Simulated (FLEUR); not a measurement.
## Magnetic state of MnS (Browneite) from several starts

Wanted: the moments of MnS (Browneite) and the energy of each order that was tried.

Calculated with FLEUR MaX-R8.1; PBE with U = 4 eV on Mn d; all-electron FLAPW, Dirac cores, scalar-relativistic bands.

**1. The structure**

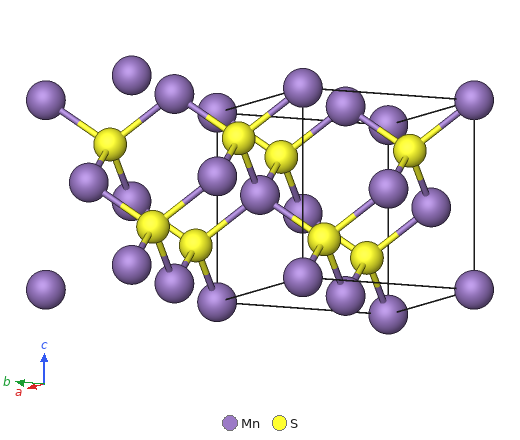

The starting structure, seen from a free direction (manganese light purple, sulfur yellow). 1×2×1 cells are drawn. This picture shows the conventional cell, with its axes. Bonds to atoms that aren't drawn are left out. Some periodic images of atoms are drawn too.

**2. Run 1 (ferro +)**

The parallel start is the test of whether parallel moments hold. A Hubbard U acts on the open shell, since semilocal functionals spread its electrons too much.

inpgen writes inp.xml from crystal.txt; cutoffs, mixing, functional, smearing and local orbitals are then set in the file. The k list default-1 (kpts.xml, not shown) is a Γ-centred 8×8×8 mesh; where the ranks do not divide the number of points, some are split in two of half the weight.

Contents of inp.xml:

```
<?xml version="1.0" encoding="UTF-8" standalone="no"?>
<fleurInput fleurInputVersion="0.39">
   <comment>
      MnS
   </comment>
   <calculationSetup>
      <cutoffs Kmax="4.26" Gmax="12.8" GmaxXC="12.8" numbands="0"/>
      <scfLoop itmax="120" minDistance="0.0001" maxIterBroyd="15" imix="Anderson" alpha="0.05" precondParam="0.0" spinf="2.0" sdNocoIR="T"/>
      <coreElectrons ctail="T" frcor="F" kcrel="0" coretail_lmax="0"/>
      <xcFunctional name="pbe" relativisticCorrections="F"/>
      <magnetism jspins="2"/>
      <soc l_soc="F" theta="0.0" phi="0.0" spav="F"/>
      <expertModes spex="0" secvar="F"/>
      <geometryOptimization l_f="F" forcealpha="1.0" forcemix="BFGS" epsdisp="0.00001" epsforce="0.00001"/>
      <ldaU l_linMix="F" mixParam="0.05" spinf="1.0"/>
   </calculationSetup>
   <cell>
      <bzIntegration valenceElectrons="21.0" mode="hist" fermiSmearingEnergy="0.00183747">
         <kPointListSelection listName="default-1"/>
         <xi:include xmlns:xi="http://www.w3.org/2001/XInclude" href="kpts.xml"> </xi:include>
      </bzIntegration>
      <xi:include xmlns:xi="http://www.w3.org/2001/XInclude" href="sym.xml"> </xi:include>
      <bulkLattice scale="1.0">
         <bravaisMatrix>
            <row-1>    0.0000000000000000     5.2912331488799991     5.2912331488799991</row-1>
            <row-2>    5.2912331488799991     0.0000000000000000     5.2912331488799991</row-2>
            <row-3>    5.2912331488799991     5.2912331488799991     0.0000000000000000</row-3>
         </bravaisMatrix>
      </bulkLattice>
   </cell>
   <atomSpecies>
      <species name="Manganese 4.500" element="Mn" atomicNumber="25">
         <mtSphere radius="2.7" gridPoints="893" logIncrement="0.014"/>
         <atomicCutoffs lmax="10" lnonsphr="8"/>
         <electronConfig flipSpins="F">
            <coreConfig>(1s1/2) (2s1/2) (2p1/2) (2p3/2)</coreConfig>
            <valenceConfig>(3s1/2) (3p1/2) (3p3/2) (4s1/2) (3d3/2) (3d5/2)</valenceConfig>
            <stateOccupation state="(3d3/2)" spinUp="1.75" spinDown="0.25"/>
            <stateOccupation state="(3d5/2)" spinUp="3.0" spinDown="0.0"/>
         </electronConfig>
         <energyParameters s="4" p="4" d="3" f="4"/>
         <ldaU l="2" U="4.0" J="0.0" l_amf="F"/>
         <lo type="SCLO" l="0" n="3" eDeriv="0"/>
         <lo type="SCLO" l="1" n="3" eDeriv="0"/>
      </species>
      <species name="Sulfur (S)" element="S" atomicNumber="16">
         <mtSphere radius="1.76" gridPoints="583" logIncrement="0.02"/>
         <atomicCutoffs lmax="6" lnonsphr="4"/>
         <electronConfig flipSpins="F">
            <coreConfig>(1s1/2) (2s1/2) (2p1/2) (2p3/2)</coreConfig>
            <valenceConfig>(3s1/2) (3p1/2) (3p3/2)</valenceConfig>
            <stateOccupation state="(3p1/2)" spinUp="0.666667" spinDown="0.666667"/>
            <stateOccupation state="(3p3/2)" spinUp="1.333333" spinDown="1.333333"/>
         </electronConfig>
         <energyParameters s="3" p="3" d="3" f="4"/>
      </species>
   </atomSpecies>
   <atomGroups>
      <atomGroup species="Manganese 4.500">
         <relPos label="                   1">.0000000000 .0000000000 .0000000000</relPos>
         <force calculate="T" relaxXYZ="TTT"/>
      </atomGroup>
      <atomGroup species="Sulfur (S)">
         <relPos label="                   2">1.000/4.000 1.000/4.000 1.000/4.000</relPos>
         <force calculate="T" relaxXYZ="TTT"/>
      </atomGroup>
   </atomGroups>
   <output dos="F" band="F" slice="F">
      <bandDOS minEnergy="-.5*Htr" maxEnergy="0.5*Htr" sigma="0.015" storeEVData="T"/>
      <plotting iplot="0" polar="F">
         <plot TwoD="T" vec1="  1.0  0.0  0.0" vec2="  0.0  1.0  0.0" vec3="  0.0  0.0  1.0" zero="  0.0  0.0  0.0" file="plot"/>
      </plotting>
      <moessbauerParams electricFieldGradient="F" isomerShift="F" coreHyperfine="F" valenceHyperfine="F"/>
   </output>
</fleurInput>
```

Contents of crystal.txt:

```
MnS
&input film=F cartesian=F /
0.00000000000  2.80000000000  2.80000000000
2.80000000000  0.00000000000  2.80000000000
2.80000000000  2.80000000000  0.00000000000
1.8897261246
1.0 1.0 1.0

2
25 0.00000000000  0.00000000000  0.00000000000 : 4.500
16 0.25000000000  0.25000000000  0.25000000000

&kpt div1=8 div2=8 div3=8 gamma=T /
```

Run with:

```bash
$ OMP_NUM_THREADS=1 inpgen -f crystal.txt > inpgen.log  # inp.xml is then edited as shown
$ OMP_NUM_THREADS=1 mpirun -n 4 fleur_MPI > fleur.log
```

Log:

```text
Welcome to FLEUR        (www.flapw.de)
      MaX-Release 8.1          (www.max-centre.eu)

 ========== k-point set info ==========
 Selected k-point list: default-1
 k-point list type: mesh
 0 x 0 x 0
 Number of k points: 32

 ------------Calculation Setup---------------------------
 Number of MPI-tasks      :            4
 Number of PE/node        :            4
 Number of OMP-threads    :            1
 k-points in parallel     :            4
 pe's per k-point         :            1
 No of k-point loops      :            8
 Eigenvalue solver        :       lapack
 Number of basis functions:          408
 Approximate size of matrices (H+S) per k-point:         0.005 GB
 --------------------------------------------------------
 no density matrix found ... skipping LDA+U
 Reset of history
 Iteration:     1   Distance:       9.16115605 me/bohr^3
 Iteration:     2   Distance:       8.75919925 me/bohr^3
 Iteration:     3   Distance:       8.06466259 me/bohr^3
 Iteration:     4   Distance:       4.11221082 me/bohr^3
 Iteration:     5   Distance:       2.19099475 me/bohr^3
 Iteration:     6   Distance:       1.67131475 me/bohr^3
 Iteration:     7   Distance:       0.33406742 me/bohr^3
 Iteration:     8   Distance:       0.31659687 me/bohr^3
 Iteration:     9   Distance:       0.05577538 me/bohr^3
 Iteration:    10   Distance:       0.04339138 me/bohr^3
 Iteration:    11   Distance:       0.00826494 me/bohr^3
 Iteration:    12   Distance:       0.00608083 me/bohr^3
 Iteration:    13   Distance:       0.00127929 me/bohr^3
 Iteration:    14   Distance:       0.00111221 me/bohr^3
 Iteration:    15   Distance:       0.00019136 me/bohr^3
 Iteration:    16   Distance:       0.00006043 me/bohr^3

 ********************************************************************
 Run finished successfully
 Stop message:
   all done
 ********************************************************************

--- out.xml (last complete iteration) ---
<iteration numberForCurrentRun="   16" overallNumber="   16">
         [... left out ...]
         <bandgap value="1.2276627866" units="eV"/>
         <sumValenceSingleParticleEnergies value="-15.2279882475" units="Htr"/>
         <FermiEnergy value="0.1760337018" units="Htr"/>
         <valenceDensity>
            <mtCharges spin="1">
               <mtCharge atomType="1" total="9.4829942" s="1.2592376" p="3.3095292" d="4.8699189" f="0.0314375"/>
               <mtCharge atomType="2" total="1.5704884" s="0.5532580" p="1.0017204" d="0.0142005" f="0.0010923"/>
            </mtCharges>
            <mtCharges spin="2">
               <mtCharge atomType="1" total="4.7524593" s="1.1908392" p="3.2189814" d="0.2988822" f="0.0306917"/>
               <mtCharge atomType="2" total="1.5323484" s="0.5475679" p="0.9824031" d="0.0022463" f="0.0000859"/>
            </mtCharges>
            <spinDependentCharge spin="1" total="13.0000000" interstitial="1.9465174" mtSpheres="11.0534826"/>
            <spinDependentCharge spin="2" total="8.0000000" interstitial="1.7151923" mtSpheres="6.2848077"/>
            <totalCharge value="21.0000000000"/>
         </valenceDensity>
         [... left out ...]
         <allElectronCharges>
            <spinDependentCharge spin="1" total="23.0000000" interstitial="1.9471436" mtSpheres="21.0528564"/>
            <spinDependentCharge spin="2" total="18.0000000" interstitial="1.7158177" mtSpheres="16.2841823"/>
            <totalCharge value="40.9999999932"/>
         </allElectronCharges>
         <magneticMomentsInMTSpheres units="muBohr">
            <globalMagMoment atomType="1" vec="0.00000   0.00000   4.73053"/>
            <localMagMoment atomType="1" vec="0.00000   0.00000   4.73053"/>
            <globalMagMoment atomType="2" vec="0.00000   0.00000   0.03814"/>
            <localMagMoment atomType="2" vec="0.00000   0.00000   0.03814"/>
         </magneticMomentsInMTSpheres>
         <moessbauerParams unitsHFF="kG" unitsIS="e/bohr^3" unitsEFG="Htr/bohr^2">
         </moessbauerParams>
         <totalEnergy value="    -1557.8536118062" units="Htr">
            <sumOfEigenvalues value="     -899.6872756177">
               <coreElectrons value="-884.4592873702"/>
               <valenceElectrons value="-15.2279882475"/>
            </sumOfEigenvalues>
            <densityCoulombPotentialIntegral value="-2372.6385099213"/>
            <densityEffectivePotentialIntegral value="-2473.8103198724"/>
            <chargeDenXCDenIntegral value="-78.0712711831"/>
            <FockExchangeEnergyValence value="0.0000000000"/>
            <FockExchangeEnergyCore value="0.0000000000"/>
            <atomTypeDependentContributions atomType="1">
               <electronNucleiInteractionDifferentMTs value="1382.8362367482"/>
               <MadelungTerm value="-5.8954494647"/>
            </atomTypeDependentContributions>
            <atomTypeDependentContributions atomType="2">
               <electronNucleiInteractionDifferentMTs value="466.7380042860"/>
               <MadelungTerm value="-12.4667194456"/>
            </atomTypeDependentContributions>
            <dftUCorrection value="-0.3502800275"/>
            <tkbTimesEntropy value="0.0000000000"/>
            <freeEnergy value="-1557.8536118062"/>
            <extrapolationTo0K value="-1557.8536118062"/>
         </totalEnergy>
         <ldaUDensityMatrix>
            <densityMatrixFor spin="1" atomType="1" uIndex="1" l="2" U="4.00000000" J="0.00000000">
               (+0.97254,+0.00000) (+0.00000,+0.00000) (+0.00000,+0.00000) (+0.00000,+0.00000) (-0.00724,+0.00000)
               (+0.00000,+0.00000) (+0.97978,+0.00000) (+0.00000,+0.00000) (+0.00000,+0.00000) (+0.00000,+0.00000)
               (+0.00000,+0.00000) (+0.00000,+0.00000) (+0.96529,+0.00000) (+0.00000,+0.00000) (+0.00000,+0.00000)
               (+0.00000,+0.00000) (+0.00000,+0.00000) (+0.00000,+0.00000) (+0.97978,+0.00000) (+0.00000,+0.00000)
               (-0.00724,+0.00000) (+0.00000,+0.00000) (+0.00000,+0.00000) (+0.00000,+0.00000) (+0.97254,+0.00000)
            </densityMatrixFor>
            <densityMatrixFor spin="2" atomType="1" uIndex="1" l="2" U="4.00000000" J="0.00000000">
               (+0.05368,+0.00000) (+0.00000,+0.00000) (+0.00000,+0.00000) (+0.00000,+0.00000) (-0.03050,+0.00000)
               (+0.00000,+0.00000) (+0.08417,+0.00000) (+0.00000,+0.00000) (+0.00000,+0.00000) (+0.00000,+0.00000)
               (+0.00000,+0.00000) (+0.00000,+0.00000) (+0.02318,+0.00000) (+0.00000,+0.00000) (+0.00000,+0.00000)
               (+0.00000,+0.00000) (+0.00000,+0.00000) (+0.00000,+0.00000) (+0.08417,+0.00000) (+0.00000,+0.00000)
               (-0.03050,+0.00000) (+0.00000,+0.00000) (+0.00000,+0.00000) (+0.00000,+0.00000) (+0.05368,+0.00000)
            </densityMatrixFor>
         </ldaUDensityMatrix>
         <ldaUDensityMatrixConvergence>
            <distance spin="1" distance="0.000001"/>
            <distance spin="2" distance="0.000000"/>
         </ldaUDensityMatrixConvergence>
         <densityConvergence units="me/bohr^3">
            <chargeDensity spin="1" distance="0.0000427265"/>
            <chargeDensity spin="2" distance="0.0000340403"/>
            <overallChargeDensity distance="0.0000604263"/>
            <spinDensity distance="0.0000481379"/>
         </densityConvergence>
      </iteration>
```

Elapsed: 31 s, on 4 MPI ranks of Intel Xeon Platinum 8488C (Sapphire Rapids), shared host; peak memory 0.27 GiB.

Spin moment in the muffin-tin sphere by atom:

```csv
atom,spin moment in the muffin-tin sphere (μB)
Mn1,4.73
S2,0.04
```

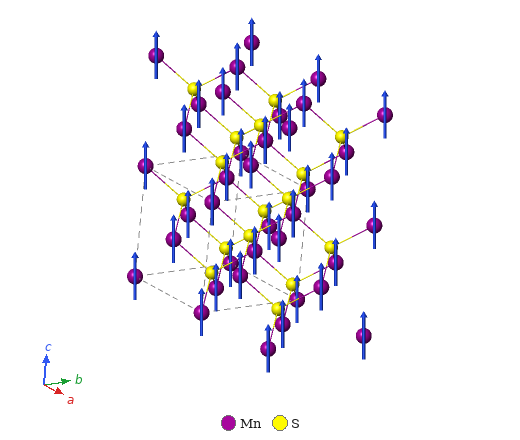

Spin moment in the muffin-tin sphere as arrows, the longest 4.73 μB. Up and down stand for the sign. Arrows give size and sign along the axis of quantisation, drawn up and down the page. Bonds to atoms that aren't drawn are left out. 2×1×2 conventional cells are drawn. Some periodic images of atoms are drawn too.

This step gave:

```
free energy                                                       : -42391.3563 eV
program's band gap on this mesh (in a metal only a level spacing) : 1.228 eV
magnetization                                                     : 5 μB
final state                                                       : ferromagnetic
```

After 16 cycles the largest moment stands at 4.73 μB.

[end of part 1 of 3]

[Logs and program files are shortened in this print: banners, set-up blocks, solver, clock and traceback lines can be left out without a mark of their own.]

[Logs are printed without paths, hosts, clocks, repeated set-up lines and the standing remarks that a program may print on its own settings, such as how far it seeks lower states.]

[Hosts, paths, dates, database ids (printed as entryN), source tags and the programs' standing remarks are cut or masked in the printed files.]

[Where a cell is said to come from a database of computed structures, the database is the Materials Project.]
